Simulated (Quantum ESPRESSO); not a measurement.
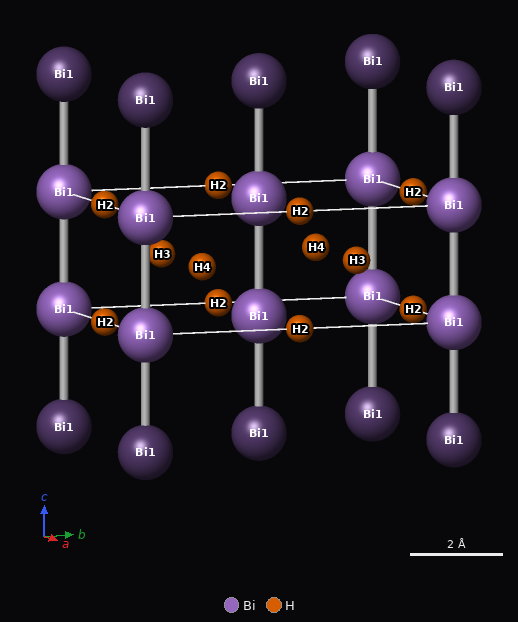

The input geometry (ball-and-stick view of the cell 2 times as large as that of the calculation, set on its symmetry axes, seen slightly off an axis; neighbours outside the cell are drawn fainter; atoms are numbered from 1 in the order of the input). An atom can appear more than once, as a periodic image.

## Run report: BiH$_{3}$, band-structure run (part 1 of 2)

BiH$_{3}$ (Cmmm, 4 atoms in the cell), computed with Kohn-Sham DFT of a periodic cell, PBE, GBRV 1.5 PBE, no spin polarisation (Quantum ESPRESSO 7.5).

The structure was made by swapping elements on the sites of another compound; it need not be a known phase. Some settings of this run were made unusual or wrong on purpose.

## Input file
```
&CONTROL
  calculation = 'scf'
  prefix = 'pwscf'
  outdir = './tmp'
  pseudo_dir = './pseudo'
  tprnfor = .true.
  tstress = .true.
  disk_io = 'low'
/
&SYSTEM
  ibrav = 0
  nat = 4
  ntyp = 2
  ecutwfc = 45
  ecutrho = 360
  nbnd = 15
  occupations = 'smearing'
  smearing = 'gaussian'
  degauss = 0.29399458
/
&ELECTRONS
  conv_thr = 8d-10
  electron_maxstep = 80
  mixing_beta = 0.5
/
ATOMIC_SPECIES
Bi   208.9804 bi_pbe_v1.uspp.F.UPF
H      1.0080 h_pbe_v1.4.uspp.F.UPF
CELL_PARAMETERS angstrom
   2.6231882400   -3.5733806700    0.0000000000
   2.6231882400    3.5733806700    0.0000000000
   0.0000000000    0.0000000000    2.5767969700
ATOMIC_POSITIONS crystal
Bi     0.0000000000    0.0000000000    0.0000000000
H      0.5000000000    0.5000000000    0.0000000000
H      0.0000000000    0.5000000000    0.5000000000
H      0.5000000000    0.0000000000    0.5000000000
K_POINTS automatic
6 6 10 0 0 0
```

Hardware: 1 thread of AMD EPYC (Zen 4), 16 GiB of memory available, shared host.

Launched with:
```bash
OMP_NUM_THREADS=1 pw.x -in pw.in > pw.out
```

## What the program printed
```
This program is part of the open-source Quantum ESPRESSO suite
     for quantum simulation of materials; please cite
         "P. Giannozzi et al., J. Phys.:Condens. Matter 21 395502 (2009);
         "P. Giannozzi et al., J. Phys.:Condens. Matter 29 465901 (2017);
         "P. Giannozzi et al., J. Chem. Phys. 152 154105 (2020);
          URL
     in publications or presentations arising from this work. More details at

     Message from routine setup:
     using ibrav=0 with symmetry is DISCOURAGED, use correct ibrav instead

     G-vector sticks info
     --------------------
     sticks:   dense  smooth     PW     G-vecs:    dense   smooth      PW
     Sum        1921     953    309                37645    13341    2423

     Using Slab Decomposition

     bravais-lattice index     =            0
     lattice parameter (alat)  =       8.3769  a.u.
     unit-cell volume          =     325.9985 (a.u.)^3
     number of atoms/cell      =            4
     number of atomic types    =            2
     number of electrons       =        18.00
     number of Kohn-Sham states=           15
     kinetic-energy cutoff     =      45.0000  Ry
     charge density cutoff     =     360.0000  Ry
     scf convergence threshold =      8.0E-10
     mixing beta               =       0.5000
     number of iterations used =            8  plain     mixing
     Exchange-correlation=  SLA  PW   PBX  PBC
                           (   1   4   3   4   0   0   0)

     celldm(1)=   8.376874  celldm(2)=   0.000000  celldm(3)=   0.000000
     celldm(4)=   0.000000  celldm(5)=   0.000000  celldm(6)=   0.000000

     crystal axes: (cart. coord. in units of alat)
               a(1) = (   0.591761  -0.806113   0.000000 )
               a(2) = (   0.591761   0.806113   0.000000 )
               a(3) = (   0.000000   0.000000   0.581296 )

     reciprocal axes: (cart. coord. in units 2 pi/alat)
               b(1) = (  0.844936 -0.620260  0.000000 )
               b(2) = (  0.844936  0.620260 -0.000000 )
               b(3) = ( -0.000000  0.000000  1.720295 )

     PseudoPot. # 1 for Bi read from file:
     bi_pbe_v1.uspp.F.UPF
     Pseudo is Ultrasoft + core correction, Zval = 15.0
     Generated by new atomic code, or converted to UPF format
     Using radial grid of  899 points,  6 beta functions with:
                l(1) =   0
                l(2) =   0
                l(3) =   1
                l(4) =   1
                l(5) =   2
                l(6) =   2
     Q(r) pseudized with  6 coefficients,  rinner =    1.000   1.000   1.000
                                                       1.000   1.000

     PseudoPot. # 2 for H  read from file:
     h_pbe_v1.4.uspp.F.UPF
     Pseudo is Ultrasoft, Zval =  1.0
     Generated by new atomic code, or converted to UPF format
     Using radial grid of  615 points,  2 beta functions with:
                l(1) =   0
                l(2) =   0
     Q(r) pseudized with  8 coefficients,  rinner =    0.700

     atomic species   valence    mass     pseudopotential
     Bi               15.00   208.98040     Bi( 1.00)
     H                 1.00     1.00800     H ( 1.00)

      8 Sym. Ops., with inversion, found

   Cartesian axes

     site n.     atom                  positions (alat units)
         1        Bi     tau(   1) = (   0.0000000   0.0000000   0.0000000  )
         2        H      tau(   2) = (   0.5917610   0.0000000   0.0000000  )
         3        H      tau(   3) = (   0.2958805   0.4030567   0.2906478  )
         4        H      tau(   4) = (   0.2958805  -0.4030567   0.2906478  )

     number of k points=    78  Gaussian smearing, width (Ry)=  0.2940
                       cart. coord. in units 2pi/alat
        k(    1) = (   0.0000000   0.0000000   0.0000000), wk =   0.0055556
        k(    2) = (   0.0000000   0.0000000   0.1720295), wk =   0.0111111
        k(    3) = (   0.0000000   0.0000000   0.3440590), wk =   0.0111111
        k(    4) = (   0.0000000   0.0000000   0.5160885), wk =   0.0111111
        k(    5) = (   0.0000000   0.0000000   0.6881180), wk =   0.0111111
        k(    6) = (   0.0000000   0.0000000  -0.8601475), wk =   0.0055556
        k(    7) = (   0.1408226   0.1033767   0.0000000), wk =   0.0222222
        k(    8) = (   0.1408226   0.1033767   0.1720295), wk =   0.0444444
        k(    9) = (   0.1408226   0.1033767   0.3440590), wk =   0.0444444
        k(   10) = (   0.1408226   0.1033767   0.5160885), wk =   0.0444444
        k(   11) = (   0.1408226   0.1033767   0.6881180), wk =   0.0444444
        k(   12) = (   0.1408226   0.1033767  -0.8601475), wk =   0.0222222
        k(   13) = (   0.2816452   0.2067534   0.0000000), wk =   0.0222222
        k(   14) = (   0.2816452   0.2067534   0.1720295), wk =   0.0444444
        k(   15) = (   0.2816452   0.2067534   0.3440590), wk =   0.0444444
        k(   16) = (   0.2816452   0.2067534   0.5160885), wk =   0.0444444
        k(   17) = (   0.2816452   0.2067534   0.6881180), wk =   0.0444444
        k(   18) = (   0.2816452   0.2067534  -0.8601475), wk =   0.0222222
        k(   19) = (  -0.4224678  -0.3101300   0.0000000), wk =   0.0111111
        k(   20) = (  -0.4224678  -0.3101300   0.1720295), wk =   0.0222222
        k(   21) = (  -0.4224678  -0.3101300   0.3440590), wk =   0.0222222
        k(   22) = (  -0.4224678  -0.3101300   0.5160885), wk =   0.0222222
        k(   23) = (  -0.4224678  -0.3101300   0.6881180), wk =   0.0222222
        k(   24) = (  -0.4224678  -0.3101300  -0.8601475), wk =   0.0111111
        k(   25) = (   0.2816452   0.0000000   0.0000000), wk =   0.0111111
        k(   26) = (   0.2816452   0.0000000   0.1720295), wk =   0.0222222
        k(   27) = (   0.2816452   0.0000000   0.3440590), wk =   0.0222222
        k(   28) = (   0.2816452   0.0000000   0.5160885), wk =   0.0222222
        k(   29) = (   0.2816452   0.0000000   0.6881180), wk =   0.0222222
        k(   30) = (   0.2816452   0.0000000  -0.8601475), wk =   0.0111111
        k(   31) = (   0.4224678   0.1033767   0.0000000), wk =   0.0222222
        k(   32) = (   0.4224678   0.1033767   0.1720295), wk =   0.0444444
        k(   33) = (   0.4224678   0.1033767   0.3440590), wk =   0.0444444
        k(   34) = (   0.4224678   0.1033767   0.5160885), wk =   0.0444444
        k(   35) = (   0.4224678   0.1033767   0.6881180), wk =   0.0444444
        k(   36) = (   0.4224678   0.1033767  -0.8601475), wk =   0.0222222
        k(   37) = (  -0.2816452  -0.4135067   0.0000000), wk =   0.0222222
        k(   38) = (  -0.2816452  -0.4135067   0.1720295), wk =   0.0444444
        k(   39) = (  -0.2816452  -0.4135067   0.3440590), wk =   0.0444444
        k(   40) = (  -0.2816452  -0.4135067   0.5160885), wk =   0.0444444
        k(   41) = (  -0.2816452  -0.4135067   0.6881180), wk =   0.0444444
        k(   42) = (  -0.2816452  -0.4135067  -0.8601475), wk =   0.0222222
        k(   43) = (  -0.1408226  -0.3101300   0.0000000), wk =   0.0222222
        k(   44) = (  -0.1408226  -0.3101300   0.1720295), wk =   0.0444444
        k(   45) = (  -0.1408226  -0.3101300   0.3440590), wk =   0.0444444
        k(   46) = (  -0.1408226  -0.3101300   0.5160885), wk =   0.0444444
        k(   47) = (  -0.1408226  -0.3101300   0.6881180), wk =   0.0444444
        k(   48) = (  -0.1408226  -0.3101300  -0.8601475), wk =   0.0222222
        k(   49) = (   0.0000000  -0.2067534   0.0000000), wk =   0.0111111
        k(   50) = (   0.0000000  -0.2067534   0.1720295), wk =   0.0222222
        k(   51) = (   0.0000000  -0.2067534   0.3440590), wk =   0.0222222
        k(   52) = (   0.0000000  -0.2067534   0.5160885), wk =   0.0222222
        k(   53) = (   0.0000000  -0.2067534   0.6881180), wk =   0.0222222
        k(   54) = (   0.0000000  -0.2067534  -0.8601475), wk =   0.0111111
        k(   55) = (   0.5632905   0.0000000   0.0000000), wk =   0.0111111
        k(   56) = (   0.5632905   0.0000000   0.1720295), wk =   0.0222222
        k(   57) = (   0.5632905   0.0000000   0.3440590), wk =   0.0222222
        k(   58) = (   0.5632905   0.0000000   0.5160885), wk =   0.0222222
        k(   59) = (   0.5632905   0.0000000   0.6881180), wk =   0.0222222
        k(   60) = (   0.5632905   0.0000000  -0.8601475), wk =   0.0111111
        k(   61) = (  -0.1408226  -0.5168834   0.0000000), wk =   0.0222222
        k(   62) = (  -0.1408226  -0.5168834   0.1720295), wk =   0.0444444
        k(   63) = (  -0.1408226  -0.5168834   0.3440590), wk =   0.0444444
        k(   64) = (  -0.1408226  -0.5168834   0.5160885), wk =   0.0444444
        k(   65) = (  -0.1408226  -0.5168834   0.6881180), wk =   0.0444444
        k(   66) = (  -0.1408226  -0.5168834  -0.8601475), wk =   0.0222222
        k(   67) = (  -0.0000000  -0.4135067   0.0000000), wk =   0.0111111
        k(   68) = (  -0.0000000  -0.4135067   0.1720295), wk =   0.0222222
        k(   69) = (  -0.0000000  -0.4135067   0.3440590), wk =   0.0222222
        k(   70) = (  -0.0000000  -0.4135067   0.5160885), wk =   0.0222222
        k(   71) = (  -0.0000000  -0.4135067   0.6881180), wk =   0.0222222
        k(   72) = (  -0.0000000  -0.4135067  -0.8601475), wk =   0.0111111
        k(   73) = (  -0.8449357   0.0000000   0.0000000), wk =   0.0055556
        k(   74) = (  -0.8449357   0.0000000   0.1720295), wk =   0.0111111
        k(   75) = (  -0.8449357   0.0000000   0.3440590), wk =   0.0111111
        k(   76) = (  -0.8449357   0.0000000   0.5160885), wk =   0.0111111
        k(   77) = (  -0.8449357   0.0000000   0.6881180), wk =   0.0111111
        k(   78) = (  -0.8449357   0.0000000  -0.8601475), wk =   0.0055556

     Dense  grid:    37645 G-vectors     FFT dimensions: (  54,  54,  30)

     Smooth grid:    13341 G-vectors     FFT dimensions: (  36,  36,  24)

     Check: negative core charge=   -0.000002

     Initial potential from superposition of free atoms

     starting charge      16.9999, renormalised to      18.0000

     negative rho (up, down):  4.314E-02 0.000E+00
     Starting wfcs are   12 randomized atomic wfcs +    3 random wfcs

     Self-consistent Calculation

     iteration #  1     ecut=    45.00 Ry     beta= 0.50
     Davidson diagonalization with overlap
     ethr =  1.00E-02,  avg # of iterations =  7.0

     negative rho (up, down):  3.991E-02 0.000E+00

     total energy              =    -188.37881109 Ry
     estimated scf accuracy    <       1.01684196 Ry

     iteration #  2     ecut=    45.00 Ry     beta= 0.50
     Davidson diagonalization with overlap
     ethr =  5.65E-03,  avg # of iterations =  2.0

     negative rho (up, down):  4.149E-02 0.000E+00

     total energy              =    -188.66328324 Ry
     estimated scf accuracy    <       0.10021577 Ry

     iteration #  3     ecut=    45.00 Ry     beta= 0.50
     Davidson diagonalization with overlap
     ethr =  5.57E-04,  avg # of iterations =  2.8

     negative rho (up, down):  4.203E-02 0.000E+00

     total energy              =    -188.68199149 Ry
     estimated scf accuracy    <       0.00337605 Ry

     iteration #  4     ecut=    45.00 Ry     beta= 0.50
     Davidson diagonalization with overlap
     ethr =  1.88E-05,  avg # of iterations =  5.2

     negative rho (up, down):  4.240E-02 0.000E+00

     total energy              =    -188.68250831 Ry
     estimated scf accuracy    <       0.00041280 Ry

     iteration #  5     ecut=    45.00 Ry     beta= 0.50
     Davidson diagonalization with overlap
     ethr =  2.29E-06,  avg # of iterations =  3.2

     negative rho (up, down):  4.255E-02 0.000E+00

     total energy              =    -188.68254627 Ry
     estimated scf accuracy    <       0.00003124 Ry

     iteration #  6     ecut=    45.00 Ry     beta= 0.50
     Davidson diagonalization with overlap
     ethr =  1.74E-07,  avg # of iterations =  2.2

     negative rho (up, down):  4.256E-02 0.000E+00

     total energy              =    -188.68255109 Ry
     estimated scf accuracy    <       0.00000065 Ry

     iteration #  7     ecut=    45.00 Ry     beta= 0.50
     Davidson diagonalization with overlap
     ethr =  3.60E-09,  avg # of iterations =  4.6

     negative rho (up, down):  4.256E-02 0.000E+00

     total energy              =    -188.68255148 Ry
     estimated scf accuracy    <       0.00000005 Ry

     iteration #  8     ecut=    45.00 Ry     beta= 0.50
     Davidson diagonalization with overlap
     ethr =  2.88E-10,  avg # of iterations =  2.3

     negative rho (up, down):  4.256E-02 0.000E+00

     total energy              =    -188.68255149 Ry
     estimated scf accuracy    <       0.00000001 Ry

     iteration #  9     ecut=    45.00 Ry     beta= 0.50
     Davidson diagonalization with overlap
     ethr =  5.68E-11,  avg # of iterations =  2.1

     negative rho (up, down):  4.256E-02 0.000E+00

     End of self-consistent calculation

          k = 0.0000 0.0000 0.0000 (  1671 PWs)   bands (ev):

   -17.6645 -16.2296 -16.2133 -15.9737 -15.9707  -6.9795   3.5876   4.7112
     4.7342   5.0551   7.0692  12.8927  18.1560  19.6208  19.9991

          k = 0.0000 0.0000 0.1720 (  1653 PWs)   bands (ev):

   -17.4747 -16.2195 -16.2042 -16.0532 -16.0499  -6.7555   3.7540   4.8579
     5.0429   5.3749   7.1180  13.1227  15.4117  20.0701  20.2648

          k = 0.0000 0.0000 0.3441 (  1656 PWs)   bands (ev):

   -16.9693 -16.2564 -16.2521 -16.1930 -16.1804  -6.0556   4.2420   5.2775
     5.9244   6.2898   7.0860  11.7989  13.8092  19.3206  20.4346

          k = 0.0000 0.0000 0.5161 (  1654 PWs)   bands (ev):

   -16.4978 -16.4925 -16.3289 -16.1601 -16.1508  -4.8045   4.8838   5.8926
     6.0424   7.2522   7.6756   9.3867  14.9298  17.3709  17.9017

          k = 0.0000 0.0000 0.6881 (  1664 PWs)   bands (ev):

   -16.6861 -16.6800 -16.1335 -16.1271 -15.8008  -2.9338   2.7974   6.3033
     6.5136   8.5302   8.7692   9.2897  15.6788  15.6922  16.0491

          k = 0.0000 0.0000-0.8601 (  1674 PWs)   bands (ev):

   -16.7565 -16.7501 -16.1233 -16.1179 -15.5978  -0.9588   0.3561   6.7971
     7.3086   7.7107   9.6467  10.2714  14.4972  14.5435  15.4013

          k = 0.1408 0.1034 0.0000 (  1661 PWs)   bands (ev):

   -17.6642 -16.2269 -16.2131 -15.9738 -15.9708  -6.8818   2.1017   4.0915
     4.9736   6.8497   7.6249  13.4723  17.5372  18.2736  21.3479

          k = 0.1408 0.1034 0.1720 (  1659 PWs)   bands (ev):

   -17.4745 -16.2169 -16.2041 -16.0536 -16.0501  -6.6583   2.3296   4.2951
     5.2144   7.0351   7.7680  13.6298  15.6199  17.7579  21.6412

          k = 0.1408 0.1034 0.3441 (  1664 PWs)   bands (ev):

   -16.9688 -16.2572 -16.2525 -16.1907 -16.1803  -5.9591   2.9843   4.8401
     5.8684   7.4458   8.1953  11.7858  14.3852  18.0283  19.0613

          k = 0.1408 0.1034 0.5161 (  1651 PWs)   bands (ev):

   -16.4990 -16.4930 -16.3281 -16.1582 -16.1506  -4.7079   3.9733   5.4981
     5.9371   7.6730   8.9058   9.5167  15.0422  16.4535  17.6926

          k = 0.1408 0.1034 0.6881 (  1653 PWs)   bands (ev):

   -16.6875 -16.6806 -16.1319 -16.1269 -15.7996  -2.8346   2.9314   5.3633
     6.4107   7.9846   9.4537   9.9073  14.7720  15.6048  15.6907

          k = 0.1408 0.1034-0.8601 (  1656 PWs)   bands (ev):

   -16.7580 -16.7507 -16.1218 -16.1177 -15.5964  -0.8651   0.4945   6.5247
     6.5279   7.4686   9.8885  10.4941  14.2325  15.1778  15.3308
```

Run time: the PBE band structure behind this (4 atoms in its input) took 17 s of wall time on one thread of AMD EPYC 9R14 (Zen 4). The machine was shared, so the time is rough.
